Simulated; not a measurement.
# Neighbours in CO₂, shell by shell

CO₂ (space group I4̄2d, No. 122), with a = 3.918 Å and c = 5.936 Å. The picture shows the structure after relaxing cell and atoms with PBEsol.

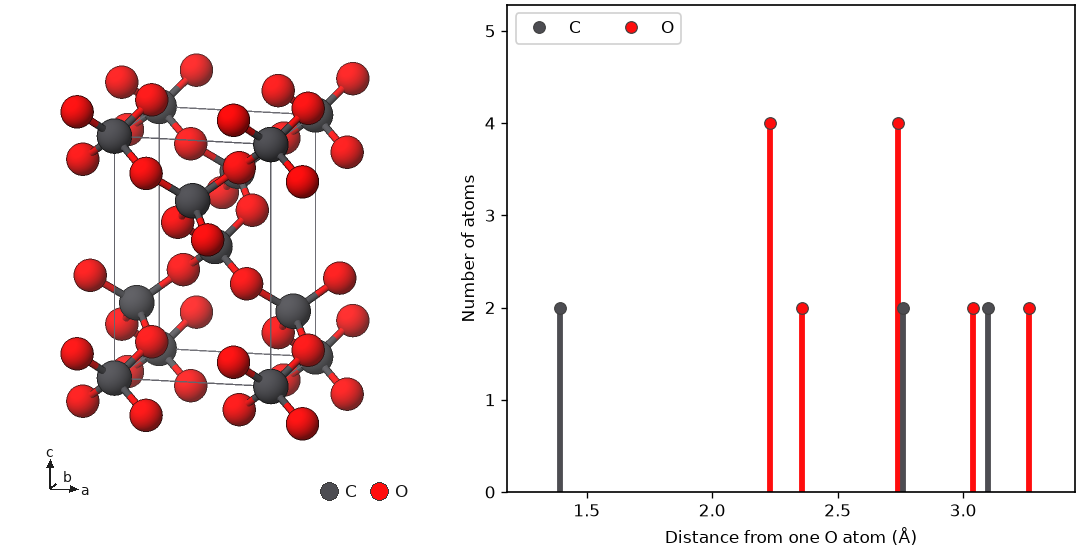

Counting outward from one O, the atoms come in shells: 2 C at 1.39 Å, 4 O at 2.23 Å, 2 O at 2.36 Å and 4 O at 2.74 Å. A pair distribution function has its peaks at these distances, each broadened by the atoms' motion. The nearest other O atoms lie 2.23 Å away, 1.60 times as far as the first shell.

| distance (Å) | element | atoms |
| --- | --- | --- |
| 1.393 | C | 2 |
| 2.232 | O | 4 |
| 2.357 | O | 2 |
| 2.742 | O | 4 |
| 2.759 | C | 2 |
| 3.038 | O | 2 |
| 3.101 | C | 2 |
| 3.261 | O | 2 |

Run time: 14 s on 4 threads of Arm Neoverse V1, shared host (cell relaxation, PBEsol, CO2, 6 atoms, k-mesh 8×8×8, cutoff 420 eV).
